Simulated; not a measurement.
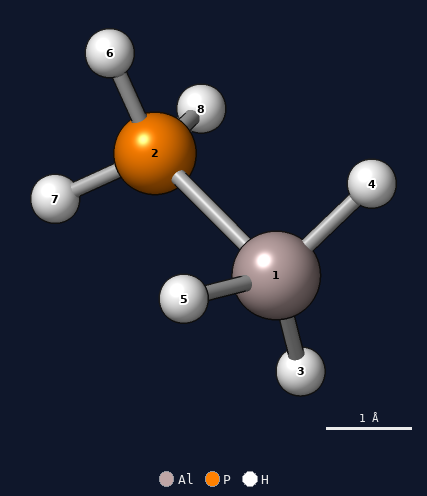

Figure 1. The structure as given in the input (ball-and-stick view, seen at a tilt; atoms are numbered from 1 in the order of the input). Sticks mark near contacts. Bond lengths as drawn: Al–H 1.60 Å, Al–P 2.51 Å and H–P 1.41 Å.

# Single-point calculation of AlPH$_{6}$ (charge +1)

System: AlPH$_{6}$, charge +1, multiplicity 2.
Method: UKS PBE/pcseg-2.

Some settings of this run were made unusual or wrong on purpose. The geometry comes from this level: PBE0-D4/def2-TZVP. Figures and captions count atoms from 1; the log counts them from 0 in places.

Log
```
Functional definition: PBE
  name "PBE"
  cite "Perdew, Burke & Ernzerhof, Phys. Rev. Lett. 77, 3865 (1996) doi:10.1103/PhysRevLett.77.3865"
  parent pbe
  parameter kappa = 0.804
  parameter beta = 0.06672455060314922
  exchange = pbe_x(kappa = kappa, mu = beta*pi^2/3)
  correlation = pbe_c(beta = beta)
836 factors; their error is unknown
mean field evaluation 1: about -15962.5304 eV, gradient 2.0e1 eV
mean field evaluation 2: about -15958.2952 eV, gradient 2.9e1 eV
mean field evaluation 4: about -15963.7309 eV, gradient 1.1e1 eV
mean field evaluation 8: about -15964.6366 eV, gradient 7.4e0 eV
mean field evaluation 16: about -16167.6966 eV, gradient 2.3e1 eV
mean field evaluation 32: about -16156.1458 eV, gradient 3.9e1 eV
mean field evaluation 64: about -16189.7586 eV, gradient 1.4e1 eV
a density is far from that of the atoms, so the factors are made again for it
1206 factors; integrals over basis functions are off by at most 3.8e-4 eV
mean field evaluation 96: about -16183.8214 eV, gradient 1.5e1 eV
mean field evaluation 128: about -16192.0674 eV, gradient 8.6e-5 eV
mean field evaluation 160: about -16190.1529 eV, gradient 1.8e1 eV
mean field evaluation 192: about -16192.1153 eV, gradient 1.0e0 eV
mean field -16192.65617704 eV, -595.0691387295 hartree, gradient 2.1e-5 eV, S^2 2.709522; 6 other end points of the search recorded, 0 dependent functions left out
the calculation of the forces begins
reference -16192.65636882 eV, -595.0691457776 hartree; 17, 16 occupied and 135, 136 virtual orbitals, 1206 factors
Total energy: -16192.65636882 eV, -595.0691457776 hartree
Atom 0 at    -0.472059     0.166915    -1.354480 Å, force     7.897001   -46.411351   -49.235671 eV/Å
Atom 1 at     0.371450    -0.137046     0.994620 Å, force   -36.057917    57.245545   -36.493126 eV/Å
Atom 2 at     0.029996    -1.240687    -1.920089 Å, force    -3.722088    15.340341    11.914064 eV/Å
Atom 3 at    -2.016434     0.334663    -0.979965 Å, force     6.178094    14.387653     5.146688 eV/Å
Atom 4 at     0.379780     1.475822    -1.692949 Å, force   -11.230555     6.082777    10.386949 eV/Å
Atom 5 at     0.167186     0.896877     1.930472 Å, force    23.646151   -42.149806    14.950914 eV/Å
Atom 6 at     1.750255    -0.340237     1.204815 Å, force   -44.420126   -25.556604    35.510870 eV/Å
Atom 7 at    -0.118074    -1.213406     1.761674 Å, force    57.709439    21.061446     7.819312 eV/Å
Dipole moment:    -0.984030     0.280403    -2.864423 e Å
```

This output came from the following input.

The input
```yaml
crystal:
  periodic: [false, false, false]
  atoms:
    - {symbol: Al, position_ang: [-0.472059, 0.166915, -1.354480]}
    - {symbol: P, position_ang: [0.371450, -0.137046, 0.994620]}
    - {symbol: H, position_ang: [0.029996, -1.240687, -1.920089]}
    - {symbol: H, position_ang: [-2.016434, 0.334663, -0.979965]}
    - {symbol: H, position_ang: [0.379780, 1.475822, -1.692949]}
    - {symbol: H, position_ang: [0.167186, 0.896877, 1.930472]}
    - {symbol: H, position_ang: [1.750255, -0.340237, 1.204815]}
    - {symbol: H, position_ang: [-0.118074, -1.213406, 1.761674]}
basis:
  gaussian: {orbitals: pcseg-2, final_grid: {core_spheres: 1, valence_spheres: 1, degree: 1}}
total_charge: 1
magnetization: {spin_polarized: true, initial_magnetization: 1}
hamiltonian: {xc: {name: PBE}}
output: {forces: true}
```

Launched with:
```bash
dft run in.yaml --threads 4 --pin off --events-out ev --progress --plain --max-ram 10444MiB
```

What the run reported

- outcome: converged
- total energy: −16192.6564 eV
- ⟨S²⟩: 2.710
- SCF solution under orbital rotations: stable
- largest force (length of the vector): 76.870 eV/Å
- hardware: 4 threads of Arm Neoverse V1, 23 GiB of memory available, shared host
- wall time: 9.5 s (CPU time 32 s)
- peak memory: 0.3 GiB

This input holds a deliberate fault: grid. The program still converged; that alone doesn't make its numbers results for the intended system. ⟨S²⟩ is 2.71 against 0.75 for a pure state: the solution is spin-contaminated.
